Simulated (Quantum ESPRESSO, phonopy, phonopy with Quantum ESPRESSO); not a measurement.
# TlCl (Pm-3m): a volume series of phonon spectra, part 8 of 8

Aim: how the vibrations of TlCl shift with volume, and the expansion that follows.

Quantum ESPRESSO 7.5; DFT PBE+D3(BJ), scalar-relativistic, plane waves, GBRV ultrasoft pseudopotentials.

So far. Step 25 (Ground state at this cell, V/V0 0.97): The run ends at a pressure of 0.78 GPa. Step 27 (Born charges and dielectric tensor): The Born charges sum to zero within 0.070 e; the rest is removed before use. Acoustic frequencies in this log differ from zero by the error of the sum rule, which ph.x does not impose.

The database entry behind the starting cell differs from later determinations by our own check (0.1 to 0.3 % short, probably kX units), so it need not match the best structure at ambient conditions.

### 28. A displaced supercell

One atom (for the harmonic constants) or a pair of atoms (for the cubic ones) is moved by a few hundredths of an ångström; the forces on all atoms give a column of force constants. The threshold is tight because the forces are small.

System of this step: TlCl. The structure is tetragonal, space group P4mm (No. 99). The conventional cell has a = 7.519 Å, b = 7.519 Å, c = 7.519 Å, α = 90.00°, β = 90.00°, γ = 90.00°. Tl has 8 Cl at 3.24 to 3.27 Å nearest. Nearest to Tl lie 8 Cl at 3.26 Å. Tl has 8 Cl at 3.26 Å nearest. Nearest to Tl lie 8 Cl at 3.26 Å. Farther neighbours and most contacts between anions are not listed.

File disp-00001.in:

```
&CONTROL
  calculation = 'scf'
  prefix      = 'x'
  outdir      = './tmp'
  pseudo_dir  = './pseudo'
  tprnfor     = .true.
  disk_io     = 'none'
/
&SYSTEM
  ibrav           = 0
  nat             = 16
  ntyp            = 2
  ecutwfc         = 40.0
  ecutrho         = 240.0
  occupations     = 'fixed'
  nbnd            = 82
  vdw_corr        = 'grimme-d3'
  dftd3_version   = 4
  dftd3_threebody = .false.
/
&ELECTRONS
  conv_thr         = 1.0d-11
  mixing_beta      = 0.7
  electron_maxstep = 100
/
ATOMIC_SPECIES
 Tl    204.3800  Tl.upf
 Cl     35.4500  Cl.upf
CELL_PARAMETERS angstrom
     7.519356705    0.000000000    0.000000000
     0.000000000    7.519356705    0.000000000
     0.000000000    0.000000000    7.519356705
ATOMIC_POSITIONS crystal
 Tl     0.002659802   0.000000000   0.000000000
 Tl     0.500000000   0.000000000   0.000000000
 Tl     0.000000000   0.500000000   0.000000000
 Tl     0.500000000   0.500000000   0.000000000
 Tl     0.000000000   0.000000000   0.500000000
 Tl     0.500000000   0.000000000   0.500000000
 Tl     0.000000000   0.500000000   0.500000000
 Tl     0.500000000   0.500000000   0.500000000
 Cl     0.250000000   0.250000000   0.250000000
 Cl     0.750000000   0.250000000   0.250000000
 Cl     0.250000000   0.750000000   0.250000000
 Cl     0.750000000   0.750000000   0.250000000
 Cl     0.250000000   0.250000000   0.750000000
 Cl     0.750000000   0.250000000   0.750000000
 Cl     0.250000000   0.750000000   0.750000000
 Cl     0.750000000   0.750000000   0.750000000
K_POINTS automatic
 3 3 3 0 0 0
```

Command:

```console
OMP_NUM_THREADS=1 mpirun -n 4 pw.x -nk 4 -in disp-00001.in > disp-00001.out
```

What it wrote:

```text
[banner, memory and clock lines left out]
Program PWSCF v.7.5

     Message from routine setup:
     using ibrav=0 with symmetry is DISCOURAGED, use correct ibrav instead

     G-vector sticks info

     bravais-lattice index     =            0
     lattice parameter (alat)  =      14.2095  a.u.
     unit-cell volume          =    2869.0536 (a.u.)^3
     number of atoms/cell      =           16
     number of atomic types    =            2
     number of electrons       =       160.00
[...]
atom    1 type  1   force =    -0.00117761    0.00000000    0.00000000
     atom    2 type  1   force =     0.00090116    0.00000000    0.00000000
     atom    3 type  1   force =    -0.00026649    0.00000000    0.00000000
[...]
atom   15 type  2   force =     0.00005517   -0.00008744   -0.00008744
     atom   16 type  2   force =     0.00004755    0.00008033    0.00008033

     Total force =     0.001619     Total SCF correction =     0.000004
     Message from routine punch:
     Nothing written, as per user request (disk_io='none')
[key lines of the parts left out:]
!    total energy              =   -1427.47939585 Ry
convergence has been achieved in  17 iterations
```

Elapsed: 4.5 min, on 4 MPI ranks of AMD EPYC (Zen 3), shared host.

### 29. Lattice dynamics at this volume, V/V0 0.97

This step: DFT PBE+D3(BJ), scalar-relativistic, plane waves, GBRV ultrasoft pseudopotentials (phonopy with Quantum ESPRESSO 4.10.0 / 7.5).

Wall time 4.5 min (8 threads); 31 min of CPU time.

No mode is imaginary beyond numerical noise along the path. The highest zone-centre mode (no LO–TO term) moved by +18.9 % for a volume change of -3.0 %.

The time given is that of the 2 pw.x runs on displaced cells behind this step.

### 30. Ground state at this cell, V/V0 1.05

A tight ground state at this cell gives the energy of this member; its pressure is the stress at this cutoff, which can carry an offset from the finite basis.

This step: DFT PBE+D3(BJ), scalar-relativistic, plane waves, GBRV ultrasoft pseudopotentials (Quantum ESPRESSO 7.5).

System of this step: TlCl. It takes space group Pm-3m (No. 221, cubic). The conventional cell has a = 3.860 Å, b = 3.860 Å, c = 3.860 Å, α = 90.00°, β = 90.00°, γ = 90.00°. Nearest to Tl lie 8 Cl at 3.34 Å. Nearest to Cl lie 8 Tl at 3.34 Å. Farther neighbours and most contacts between anions are not listed.

File scf.in:

```
&CONTROL
  calculation = 'scf'
  prefix      = 'x'
  outdir      = './tmp'
  pseudo_dir  = './pseudo'
  tprnfor     = .true.
  tstress     = .true.
/
&SYSTEM
  ibrav           = 0
  nat             = 2
  ntyp            = 2
  ecutwfc         = 40.0
  ecutrho         = 240.0
  occupations     = 'fixed'
  nbnd            = 12
  vdw_corr        = 'grimme-d3'
  dftd3_version   = 4
  dftd3_threebody = .false.
/
&ELECTRONS
  conv_thr         = 1.0d-12
  mixing_beta      = 0.7
  electron_maxstep = 100
/
ATOMIC_SPECIES
 Tl    204.3800  Tl.upf
 Cl     35.4500  Cl.upf
CELL_PARAMETERS angstrom
     3.860319169    0.000000000    0.000000000
     0.000000000    3.860319169    0.000000000
     0.000000000    0.000000000    3.860319169
ATOMIC_POSITIONS crystal
 Tl     0.000000000   0.000000000   0.000000000
 Cl     0.500000000   0.500000000   0.500000000
K_POINTS automatic
 8 8 8 0 0 0
```

Command:

```console
OMP_NUM_THREADS=1 mpirun -n 8 pw.x -nk 8 -in scf.in > scf.out
```

What it wrote:

```text
[banner, memory and clock lines left out]
Program PWSCF v.7.5

     Message from routine setup:
     using ibrav=0 with symmetry is DISCOURAGED, use correct ibrav instead

     G-vector sticks info

     bravais-lattice index     =            0
     lattice parameter (alat)  =       7.2949  a.u.
     unit-cell volume          =     388.2096 (a.u.)^3
     number of atoms/cell      =            2
     number of atomic types    =            2
     number of electrons       =        20.00
[...]
Total force =     0.000000     Total SCF correction =     0.000000

     Computing stress (Cartesian axis) and pressure

     negative rho (up, down):  6.778E-02 0.000E+00
          total   stress  (Ry/bohr**3)                   (kbar)     P=        7.63
   0.00005190   0.00000000   0.00000000            7.63        0.00        0.00
   0.00000000   0.00005190   0.00000000            0.00        7.63        0.00
   0.00000000   0.00000000   0.00005190            0.00        0.00        7.63

     XML data file, charge density, pseudopotentials, collected wavefunctions
[key lines of the parts left out:]
!    total energy              =    -178.43664369 Ry
convergence has been achieved in  18 iterations
```

The job ended after 14 s (8 MPI ranks).

The run ends at a pressure of 0.76 GPa.

### 31. Ph1.050 field d3hess

File d3hess.in:

```
&INPUT
  prefix = 'x'
  outdir = './tmp'
  step   = 0.001
/
```

Command:

```console
d3hess.x -in d3hess.in > d3hess.out
```

What it wrote:

```text
[banner, memory and clock lines left out]
Program d3hess v.7.5

     ./tmp/x.save/

     IMPORTANT: XC functional enforced from input :
     Exchange-correlation= PBE
                           (   1   4   3   4   0   0   0)
     Any further DFT definition will be discarded
     Please, verify this is what you really want

     G-vector sticks info

     Check: negative core charge=   -0.000006

     negative rho (up, down):  6.778E-02 0.000E+00

     Differentiation step:           0.001000000000
     DFT-D3 version:    4
     DFT-D3 threebody: F
[...]
|H(unit cell)| =   1.1647295510926683E-005
[...]
|H(unit cell)| =   1.1647295510933803E-005
     Displacement step:    2   3  -1

 |G(force)| =   2.6637668702887970E-002  supercell gradient
 |G(force)| =   5.8530291522629144E-006  supercell gradient for atoms in the unit cell
 |G(force)| =   5.8530291522629144E-006  unit cell gradient
     Displacement step:    2   3   1

 |G(force)| =   2.6574725156291525E-002  supercell gradient
 |G(force)| =   5.8096527029109113E-006  supercell gradient for atoms in the unit cell
 |G(force)| =   5.8096527029109113E-006  unit cell gradient
 |H(unit cell)| =   1.1647295510933124E-005

     Writing Hessian on file: ./tmp/x.hess
```

The job ended after 4.4 s (1 thread).

### 32. Cost and result by level

### 33. Zone-centre response

In a polar crystal the Born charges and ε∞ give the long-range dipole term that a finite supercell misses. They are those of this k-mesh and were not tested on a denser one; where the gap is small they converge slowly, and the LO modes with them.

File ph.in:

```
phonons
&INPUTPH
  prefix = 'x'
  outdir = './tmp'
  fildyn = 'x.dyn'
  tr2_ph = 1.0d-18
  epsil  = .true.
/
0.000000000 0.000000000 0.000000000
```

scf.in is that of step 30.

Command:

```console
OMP_NUM_THREADS=1 mpirun -n 8 ph.x -nk 8 -in ph.in > ph.out
```

What it wrote:

```text
[banner, memory and clock lines left out]
Program PHONON v.7.5

     ./tmp/x.save/

     IMPORTANT: XC functional enforced from input :
     Exchange-correlation= PBE
                           (   1   4   3   4   0   0   0)
     Any further DFT definition will be discarded
     Please, verify this is what you really want

     G-vector sticks info

     Check: negative core charge=   -0.000006

     negative rho (up, down):  6.778E-02 0.000E+00
     Reading collected, re-writing distributed wavefunctions in ./tmp/

     Number and degeneracy of irreps per q-point
[...]
freq (    1) =      -0.446506 [THz] =     -14.893847 [cm-1]
     freq (    2) =      -0.446506 [THz] =     -14.893847 [cm-1]
     freq (    3) =      -0.446506 [THz] =     -14.893847 [cm-1]
     freq (    4) =       2.182777 [THz] =      72.809619 [cm-1]
     freq (    5) =       2.182777 [THz] =      72.809619 [cm-1]
     freq (    6) =       2.182777 [THz] =      72.809619 [cm-1]
 **************************************************************************

     Mode symmetry, O_h (m-3m)  point group:

     freq (   1-   3) =        -14.9  [cm-1]   --> T_1u G_15  G_4- I
     freq (   4-   6) =         72.8  [cm-1]   --> T_1u G_15  G_4- I
```

Elapsed: 2.6 min, on 8 MPI ranks; 18 min of CPU time.

The Born charges sum to zero within 0.069 e; the rest is removed before use. Acoustic frequencies in this log differ from zero by the error of the sum rule, which ph.x does not impose.

### 34. Forces on a displaced cell

One atom (for the harmonic constants) or a pair of atoms (for the cubic ones) is moved by a few hundredths of an ångström; the forces on all atoms give a column of force constants. The threshold is tight because the forces are small.

System of this step: TlCl. It takes space group P4mm (No. 99, tetragonal). Conventional cell: a = 7.721 Å, b = 7.721 Å, c = 7.721 Å, α = 90.00°, β = 90.00°, γ = 90.00°. Tl has 8 Cl at 3.33 to 3.35 Å nearest. Nearest to Tl lie 8 Cl at 3.34 Å. Nearest to Tl lie 8 Cl at 3.34 Å. Farther neighbours and most contacts between anions are not listed.

Changes to disp-00001.in since step 28:

```diff
@@ -29,7 +29,7 @@
 CELL_PARAMETERS angstrom
-     7.519356705    0.000000000    0.000000000
-     0.000000000    7.519356705    0.000000000
-     0.000000000    0.000000000    7.519356705
+     7.720638338    0.000000000    0.000000000
+     0.000000000    7.720638338    0.000000000
+     0.000000000    0.000000000    7.720638338
 ATOMIC_POSITIONS crystal
- Tl     0.002659802   0.000000000   0.000000000
+ Tl     0.002590459   0.000000000   0.000000000
  Tl     0.500000000   0.000000000   0.000000000
```

Command:

```console
OMP_NUM_THREADS=1 mpirun -n 4 pw.x -nk 4 -in disp-00001.in > disp-00001.out
```

What it wrote:

```text
[banner, memory and clock lines left out]
Program PWSCF v.7.5

     Message from routine setup:
     using ibrav=0 with symmetry is DISCOURAGED, use correct ibrav instead

     G-vector sticks info

     bravais-lattice index     =            0
     lattice parameter (alat)  =      14.5899  a.u.
     unit-cell volume          =    3105.6766 (a.u.)^3
     number of atoms/cell      =           16
     number of atomic types    =            2
     number of electrons       =       160.00
[...]
atom    1 type  1   force =    -0.00133368    0.00000000    0.00000000
     atom    2 type  1   force =     0.00115592    0.00000000    0.00000000
     atom    3 type  1   force =    -0.00027410    0.00000000    0.00000000
[...]
atom   15 type  2   force =     0.00004448   -0.00006007   -0.00006007
     atom   16 type  2   force =     0.00004790    0.00008114    0.00008114

     Total force =     0.001868     Total SCF correction =     0.000007
     Message from routine punch:
     Nothing written, as per user request (disk_io='none')
[key lines of the parts left out:]
!    total energy              =   -1427.49292405 Ry
convergence has been achieved in  17 iterations
```

Wall time 4.4 min (4 MPI ranks); 16 min of CPU time.

### 35. Phonons, V/V0 1.05

This step: DFT PBE+D3(BJ), scalar-relativistic, plane waves, GBRV ultrasoft pseudopotentials (phonopy with Quantum ESPRESSO 4.10.0 / 7.5).

It took 4.4 min on 8 threads.

Phonopy, LO-TO term from ph.x's tensors. Phonon branches along the path, in cm⁻¹:

| point | branch 1 | branch 2 | branch 3 | branch 4 | branch 5 | branch 6 |
| --- | --- | --- | --- | --- | --- | --- |
| Γ | 0 | 0 | 0 | 68 | 68 | 161 |
| X | -70 | 18 | 18 | 80 | 93 | 93 |
| M | -6 | 54 | 54 | 78 | 104 | 104 |
| Γ | 0 | 0 | 0 | 68 | 68 | 161 |
| R | 58 | 58 | 58 | 138 | 138 | 138 |
| X | -70 | 18 | 18 | 80 | 93 | 93 |
| jump to R | 58 | 58 | 58 | 138 | 138 | 138 |
| M | -6 | 54 | 54 | 78 | 104 | 104 |

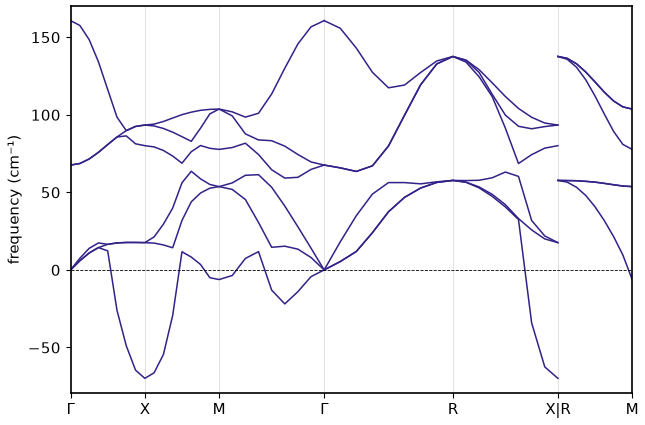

Phonon branches along the path.

The lowest frequency on the path is -69.9 cm⁻¹, so the cell is unstable here and gives no valid free energy. The highest zone-centre mode (no LO–TO term) moved by +15.1 % for a volume change of +5.0 %.

The time given is that of the 2 pw.x runs on displaced cells behind this step.

### 36. How the modes move with volume

This step: DFT PBE+D3(BJ), scalar-relativistic, plane waves, GBRV ultrasoft pseudopotentials (phonopy 4.10.0).

Volume series, by row:

```
 V/V0  V (Å³/atom)  pressure (GPa)  E - E0 (meV/atom)  gap (eV)  zero-point energy (meV/atom)  lowest on the path (cm⁻¹)  highest at Gamma without the LO-TO term (cm⁻¹)
 0.97        26.57           0.781              5.948     1.927                         14.73                          0                                           69.89
0.985        26.98             0.3              2.294     1.969                         14.16                          0                                           64.01
    1        27.39          -0.119                  0      2.01                         13.62                          0                                           58.78
1.015         27.8          -0.399             -1.353     2.049                             -                       -9.5                                            54.2
 1.03        28.22           -0.35               -2.5     2.087                             -                      -10.9                                           54.07
 1.05        28.76           0.763             -5.529     2.134                             -                      -69.9                                           67.65
```

Optical frequency at Gamma without the LO-TO term, mode 4 against V/V0:

```csv
V/V0,"optical frequency at Gamma without the LO-TO term, mode 4 (cm⁻¹)"
0.9700,69.9
0.9850,64.0
1.0000,58.8
1.0150,54.2
1.0300,54.1
1.0500,67.7
```

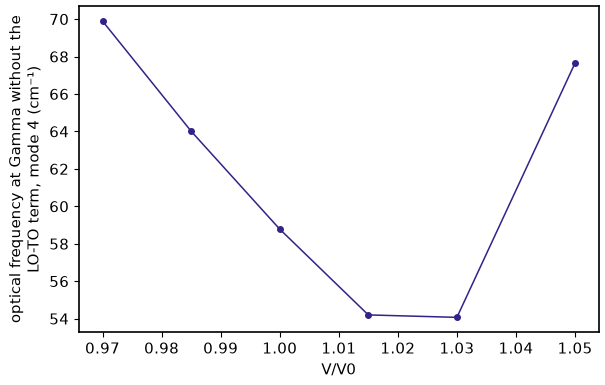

Optical frequency at Gamma without the LO-TO term, mode 4 against V/V0.

The printed pressures lie 0.80 GPa below −dE/dV of the same runs on average, in a series that spans 1.2 GPa: energy and stress disagree, as they do when the basis is incomplete, so the pressures are not converged, and volume, bulk modulus and expansion from the fit are rough.

### 37. Summary of results

| Property | Result |
| --- | --- |
| lowest frequency over the volumes | -69.9 cm⁻¹ |

What this shows: Imaginary modes appear at V/V0 = 1.015, 1.03 and 1.05, so too few stable volumes remain for a free-energy fit. Mode Grüneisen parameters diverge near a vanishing branch and are not given. The printed pressures lie 0.80 GPa below −dE/dV of the same runs on average, in a series that spans 1.2 GPa: energy and stress disagree, as they do when the basis is incomplete, so the pressures are not converged, and volume, bulk modulus and expansion from the fit are rough. The supercell is 7.7 Å across at its narrowest and was not tested against a larger one: only its own wavevectors are exact, and acoustic branches between them, with the entropy at low temperature, can be off. The starting cell comes from a crystallographic database, so the instability may belong to the level of theory or to the 0 K harmonic picture and not to the crystal.

[Logs are printed without paths, hosts, clocks, repeated set-up lines and the standing remarks that a program may print on its own settings, such as how far it seeks lower states.]

[Hosts, paths, dates, database ids (printed as entryN), source tags and the programs' standing remarks are cut or masked in the printed files.]

[A step with changed settings may run another functional than the one named; its input shows which.]

[Of the runs on displaced cells, only some may be shown.]
